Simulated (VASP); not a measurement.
# The band structure of CdS, by element

Hawleyite (CdS) in the cubic space group F4̄3m, with a = 5.754 Å. An LDA calculation by VASP (7 × 7 × 7 k-points). The size of the dots shows how much of each state lies on each element, as shares of the weight projected on atoms.

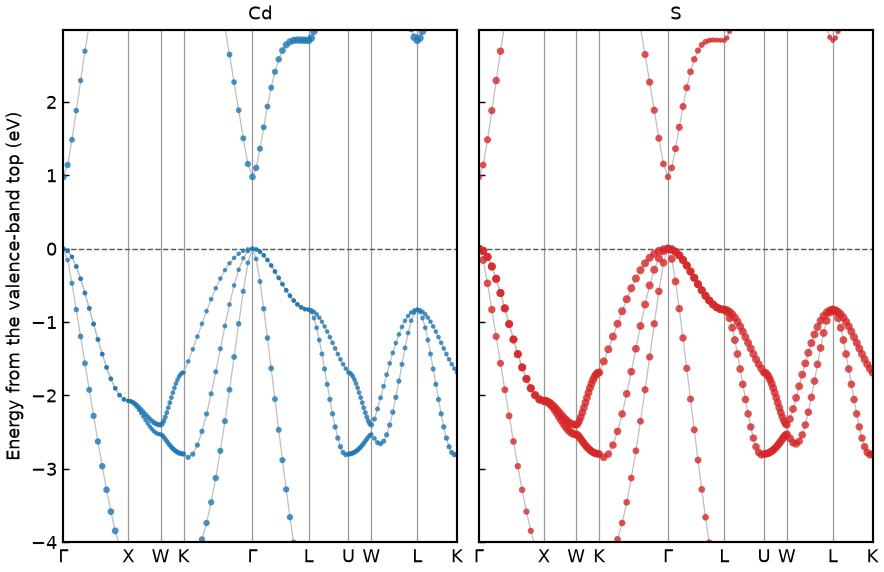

At the valence-band top, at Γ, 77 % of the weight lies on S and 23 % on Cd. At the conduction-band bottom, at Γ, 52 % of the weight lies on Cd and 48 % on S. Both band edges lie at Γ on this path. The smallest gap on the path, 0.98 eV, is a vertical one to within 0.01 eV. LDA as a rule gives too small a gap, so the measured one is probably larger. Spin–orbit coupling isn't included.

Measured cost: 22 s on 2 MPI ranks of AMD EPYC 9R45 (Zen 5), shared host (VASP, SCF and bands, LDA, CdS, 2 atoms, k-mesh 7×7×7, cutoff 400 eV).
